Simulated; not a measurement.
# CH₄AlFO: single points with varied inputs, part 2 of 2

Gaussian basis; the settings change from run to run.

## Step 9: B3LYP/def2-mTZVP

This run has density fitting with def2-universal-jkfit, D3(BJ) dispersion.

Contents of in.yaml:

```yaml
crystal:
  periodic: [false, false, false]
  atoms:
    - {symbol: O, position_ang: [-1.731664, 0.752689, -0.528710]}
    - {symbol: Al, position_ang: [-0.100534, 0.760010, -0.064032]}
    - {symbol: C, position_ang: [0.673450, -1.035666, 0.215790]}
    - {symbol: F, position_ang: [2.019069, -0.929251, 0.592214]}
    - {symbol: H, position_ang: [-2.246467, 1.538790, -0.701250]}
    - {symbol: H, position_ang: [0.700224, 2.111805, 0.119519]}
    - {symbol: H, position_ang: [0.627050, -1.656128, -0.687504]}
    - {symbol: H, position_ang: [0.150975, -1.599349, 0.998272]}
basis:
  gaussian: {orbitals: def2-mTZVP, fitting: {mean_field: def2-universal-jkfit}}
hamiltonian: {xc: {name: B3LYP}, dispersion: d3bj}
output: {forces: true}
```

Started as:

```console
dft run in.yaml --threads 2 --pin off --events-out ev --progress --plain --max-ram 4352MiB
```

What it wrote:

```text
Functional definition: B3LYP
  name "B3LYP"
  cite "Stephens, Devlin, Chabalowski & Frisch, J. Phys. Chem. 98, 11623 (1994) doi:10.1021/j100096a001"
  cite "Becke, Phys. Rev. A 38, 3098 (1988) doi:10.1103/PhysRevA.38.3098"
  cite "Lee, Yang & Parr, Phys. Rev. B 37, 785 (1988) doi:10.1103/PhysRevB.37.785"
  cite "Vosko, Wilk & Nusair, Can. J. Phys. 58, 1200 (1980) doi:10.1139/p80-159"
  parameter a0 = 0.2
  parameter ax = 0.72
  parameter ac = 0.81
  exchange = (1 - a0 - ax)*slater_x + ax*b88_x + a0*exact_x
  correlation = (1 - ac)*vwn_rpa_c + ac*lyp_c
429 factors; integrals over basis functions are off by at most 1.6e0 eV
mean field evaluation 1: about -12457.7793 eV, gradient 7.3e1 eV
mean field evaluation 2: about -12429.1601 eV, gradient 1.4e2 eV
mean field evaluation 4: about -12466.8554 eV, gradient 8.6e0 eV
mean field evaluation 8: about -12467.0031 eV, gradient 1.7e-1 eV
mean field -12467.00317535 eV, -458.1539162557 hartree, gradient 2.6e-5 eV, S^2 0.000000; 0 other end points of the search recorded, 0 dependent functions left out
the calculation of the forces begins
reference -12467.00343291 eV, -458.1539257210 hartree; 20, 20 occupied and 76, 76 virtual orbitals, 429 factors
Total energy: -12467.19748395 eV, -458.1610569653 hartree
Atom 0 at    -1.731664     0.752689    -0.528710 Å, force    -0.066781    -0.310594    -0.008783 eV/Å
Atom 1 at    -0.100534     0.760010    -0.064032 Å, force     0.264949     0.190697     0.069640 eV/Å
Atom 2 at     0.673450    -1.035666     0.215790 Å, force    -0.537546    -0.165456    -0.147767 eV/Å
Atom 3 at     2.019069    -0.929251     0.592214 Å, force     0.535339     0.033473     0.150299 eV/Å
Atom 4 at    -2.246467     1.538790    -0.701250 Å, force    -0.207750     0.289130    -0.068699 eV/Å
Atom 5 at     0.700224     2.111805     0.119519 Å, force    -0.019390    -0.037940    -0.004330 eV/Å
Atom 6 at     0.627050    -1.656128    -0.687504 Å, force     0.004570     0.001570     0.044650 eV/Å
Atom 7 at     0.150975    -1.599349     0.998272 Å, force     0.026610    -0.000880    -0.035010 eV/Å
Dipole moment:    -0.380433     0.186999    -0.113584 e Å
```

It took 1.4 s on 2 threads of Arm Neoverse V1, shared host.

Largest force 0.582 eV/Å, dipole 2.11 D.

## Step 10: B3LYP/def2-SVPD

This run has atoms shaken by 0.03 Å, D3(BJ) dispersion.

Contents of in.yaml:

```yaml
crystal:
  periodic: [false, false, false]
  atoms:
    - {symbol: O, position_ang: [-1.747332, 0.723127, -0.533458]}
    - {symbol: Al, position_ang: [-0.080217, 0.739754, -0.064242]}
    - {symbol: C, position_ang: [0.726344, -1.070477, 0.194370]}
    - {symbol: F, position_ang: [2.094005, -0.929674, 0.592510]}
    - {symbol: H, position_ang: [-2.247100, 1.563707, -0.704882]}
    - {symbol: H, position_ang: [0.745769, 2.105425, 0.128081]}
    - {symbol: H, position_ang: [0.599761, -1.594045, -0.710599]}
    - {symbol: H, position_ang: [0.092131, -1.611052, 0.995951]}
basis:
  gaussian: {orbitals: def2-SVPD}
hamiltonian: {xc: {name: B3LYP}, dispersion: d3bj}
output: {forces: true}
```

Same command.

What it wrote:

```text
Functional definition: B3LYP
  name "B3LYP"
  cite "Stephens, Devlin, Chabalowski & Frisch, J. Phys. Chem. 98, 11623 (1994) doi:10.1021/j100096a001"
  cite "Becke, Phys. Rev. A 38, 3098 (1988) doi:10.1103/PhysRevA.38.3098"
  cite "Lee, Yang & Parr, Phys. Rev. B 37, 785 (1988) doi:10.1103/PhysRevB.37.785"
  cite "Vosko, Wilk & Nusair, Can. J. Phys. 58, 1200 (1980) doi:10.1139/p80-159"
  parameter a0 = 0.2
  parameter ax = 0.72
  parameter ac = 0.81
  exchange = (1 - a0 - ax)*slater_x + ax*b88_x + a0*exact_x
  correlation = (1 - ac)*vwn_rpa_c + ac*lyp_c
1033 factors; their error is unknown
mean field evaluation 1: about -12450.0201 eV, gradient 6.6e1 eV
mean field evaluation 2: about -12419.6595 eV, gradient 1.3e2 eV
mean field evaluation 4: about -12458.2233 eV, gradient 8.5e0 eV
mean field evaluation 8: about -12458.3777 eV, gradient 1.3e-1 eV
mean field evaluation 16: about -12458.4243 eV, gradient 2.7e-5 eV
mean field -12458.42427601 eV, -457.8386475200 hartree, gradient 2.7e-5 eV, S^2 0.000000; 0 other end points of the search recorded, 0 dependent functions left out
the calculation of the forces begins
reference -12458.42456365 eV, -457.8386580906 hartree; 20, 20 occupied and 102, 102 virtual orbitals, 1033 factors
Total energy: -12458.61800730 eV, -457.8457670135 hartree
Atom 0 at    -1.747332     0.723127    -0.533458 Å, force    -0.559637     1.336324    -0.208772 eV/Å
Atom 1 at    -0.080217     0.739754    -0.064242 Å, force     0.336550     0.242334     0.110945 eV/Å
Atom 2 at     0.726344    -1.070477     0.194370 Å, force    -0.949880     1.375304     2.521690 eV/Å
Atom 3 at     2.094005    -0.929674     0.592510 Å, force    -0.932946    -0.516793    -0.333382 eV/Å
Atom 4 at    -2.247100     1.563707    -0.704882 Å, force     0.702956    -1.319797     0.250001 eV/Å
Atom 5 at     0.745769     2.105425     0.128081 Å, force    -0.264422    -0.290962    -0.057721 eV/Å
Atom 6 at     0.599761    -1.594045    -0.710599 Å, force     0.419679    -1.266836    -1.417766 eV/Å
Atom 7 at     0.092131    -1.611052     0.995951 Å, force     1.247699     0.440426    -0.864995 eV/Å
Dipole moment:    -0.350239     0.198077    -0.113319 e Å
```

Wall time 2.7 s (2 threads of Arm Neoverse V1, shared host).

Largest force 3.025 eV/Å, dipole 2.01 D.

## Step 11: The runs in one table

```csv
level,charge,multiplicity,geometry,functions,energy (eV),time
rPW86-PBE/def2-TZVPP,0,1,shaken,191,-12476.925,8 s
SPW92/6-31++G**,0,3,relaxed,104,-12402.257,6 s
PBEsol/def2-TZVPP,0,1,relaxed,191,-12423.972,2.4 s
PBEsol/cc-pVDZ,0,1,relaxed,80,-12420.823,0.85 s
B2PLYP/def2-mTZVPP,0,3,relaxed,109,-12452.876,17 s
HSE06/aug-pcseg-2,-1,2,relaxed,280,-12457.018,2.4 min
revPBE/STO-3G,0,1,shaken,28,-12298.559,0.6 s
B3LYP/def2-mTZVP,0,1,relaxed,96,-12467.197,1.4 s
B3LYP/def2-SVPD,0,1,shaken,122,-12458.618,2.7 s
```

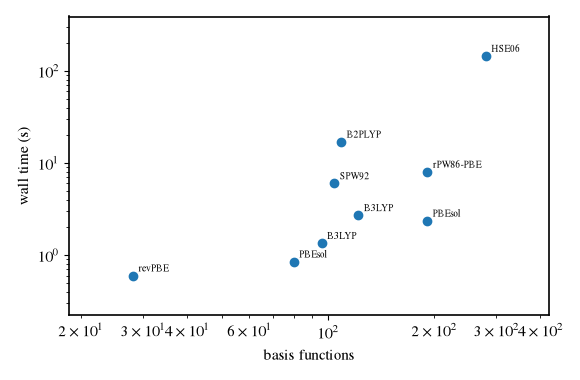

Wall time against the number of basis functions (shared host).

## Step 12: Summary of results

The summary covers parts 1 to 2.

| quantity | value |
| --- | --- |
| runs | 9 |
| quickest | revPBE/STO-3G, 0.6 s |
| slowest | HSE06/aug-pcseg-2, 2.4 min |
| spread of total energies, same state and geometry | 46.4 eV |
| dipole, same state and geometry | 1.85 to 2.11 D |

What this shows: HSE06/aug-pcseg-2 took 242 times as long as revPBE/STO-3G. The jobs differ in tasks and options as well as level. The totals spread over 46 eV; they can't be compared across methods or bases. At the PBE0-D4/def2-TZVP geometry and in the same state, runs without warnings or point charges leave forces up to 0.58 eV/Å (B3LYP/def2-mTZVP), against 13.0 eV/Å where the atoms were moved.
